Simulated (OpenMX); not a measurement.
## ZrIn$_{3}$: 7 runs along one coordinate

System: ZrIn$_{3}$ (I4/mmm, 4 atoms in the cell).
Method: Kohn-Sham DFT of a periodic cell, PBE, OpenMX 2013 PBE set, no spin polarisation (OpenMX 3.8.5).

The 7 runs differ only in the geometry, by an even scaling of the cell at fixed fractional positions. The structure derives from a Materials Project entry.

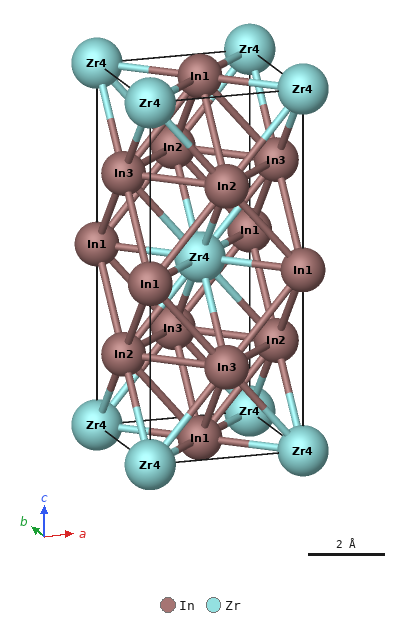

Figure 1. The structure of run 4 (ball-and-stick view of the cell 2 times as large as that of the calculation, set on its symmetry axes, seen slightly off an axis; atoms are numbered from 1 in the order of the input).

### Input of run 4
```
System.CurrrentDirectory             ./
System.Name                          ZrIn3
DATA.PATH                            ./DFT_DATA13
level.of.stdout                      1
level.of.fileout                     1
Species.Number                       2
<Definition.of.Atomic.Species
  In  In7.0-s3p2d2           In_PBE13
  Zr  Zr7.0-s3p2d2           Zr_PBE13
Definition.of.Atomic.Species>

Atoms.Number                         4
Atoms.SpeciesAndCoordinates.Unit     FRAC
<Atoms.SpeciesAndCoordinates
    1  In    0.5000000000    0.5000000000    0.0000000000   6.500  6.500
    2  In    0.7500000000    0.2500000000    0.5000000000   6.500  6.500
    3  In    0.2500000000    0.7500000000    0.5000000000   6.500  6.500
    4  Zr    0.0000000000    0.0000000000    0.0000000000   6.000  6.000
Atoms.SpeciesAndCoordinates>

Atoms.UnitVectors.Unit               Ang
<Atoms.UnitVectors
    -2.1315156524    2.1315156524    4.9351089077
     2.1315156524   -2.1315156524    4.9351089077
     2.1315156524    2.1315156524   -4.9351089077
Atoms.UnitVectors>

scf.XcType                           GGA-PBE
scf.SpinPolarization                 off
scf.ElectronicTemperature            580.226
scf.energycutoff                     500.0
scf.maxIter                          100
scf.EigenvalueSolver                 band
scf.Kgrid                            9 9 9
scf.Mixing.Type                      rmm-diisk
scf.Init.Mixing.Weight               0.05
scf.Min.Mixing.Weight                0.001
scf.Max.Mixing.Weight                0.3
scf.Mixing.History                   25
scf.Mixing.StartPulay                8
scf.criterion                        1.0e-8
scf.stress.tensor                    on
MD.Type                              nomd
```

Command:
```bash
openmx ZrIn3.dat -nt 1 > ZrIn3.std
```

Run 2 has the same physical settings and fractional positions; its lattice vectors (Å) are:
```
  -2.102708    2.102708    4.868410
   2.102708   -2.102708    4.868410
   2.102708    2.102708   -4.868410
```

### Results, with one run withheld

| run | volume per atom (Å³) | free energy per atom, from the lowest run given (meV) |
| --- | --- | --- |
| 1 | 21.077 | 55.15 |
| 2 | 21.525 | ? |
| 3 | 21.974 | 16.57 |
| 4 | 22.422 | 6.16 |
| 5 | 22.870 | 0.82 |
| 6 | 23.319 | 0.00 |
| 7 | 23.767 | 3.23 |

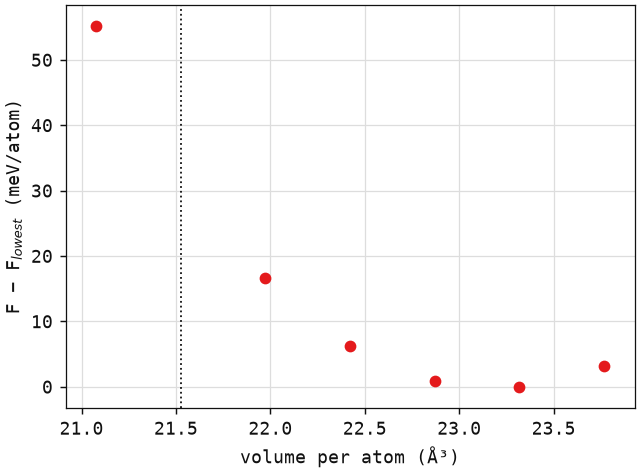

Figure 2. Free energy per atom of the runs given; the dotted line marks run 2.

What should run 2 give?

A cubic polynomial in V^(−2/3) (the Birch–Murnaghan form), fitted to the 6 runs given, misses them by under 0.01 meV per atom. With x = V^(−2/3) − 0.12531 Å⁻², it reads F = 4.2356 + 3872.4 x + 8.5142e+05 x² + 2.8276e+06 x³ (meV per atom). At run 2 it gives 32.69 meV per atom, and the run itself gives 32.68. The fit has its minimum at 23.179 Å³ per atom, where V d²F/dV² gives 77.3 GPa. Cell shape and fractional positions are held, so this is the stiffness under even scaling; the relaxed bulk modulus wasn't computed.

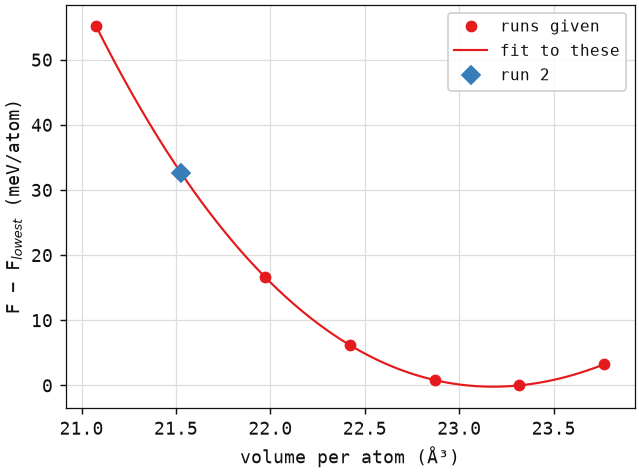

Figure 3. The fit and the withheld run.

### Some lines of the output (run 2)
```
[...]
  Cell_Volume =    581.033971392028 (Bohr^3)
        Total energy (Hartree) at MD = 1
   kloop=0
   kloop=1
   kloop=364
```

Notes: Points of doubt noted for this run: few d functions beyond semicore. With a small basis of atomic orbitals these values can differ much from converged plane-wave results.

Run times: 7 timed runs behind this (PBE single point; inputs of 4 atoms) needed 2.6 to 3 min of wall time each (median 2.8 min), on one thread of Arm Neoverse V2. The hosts were shared with other jobs, which can slow a run.
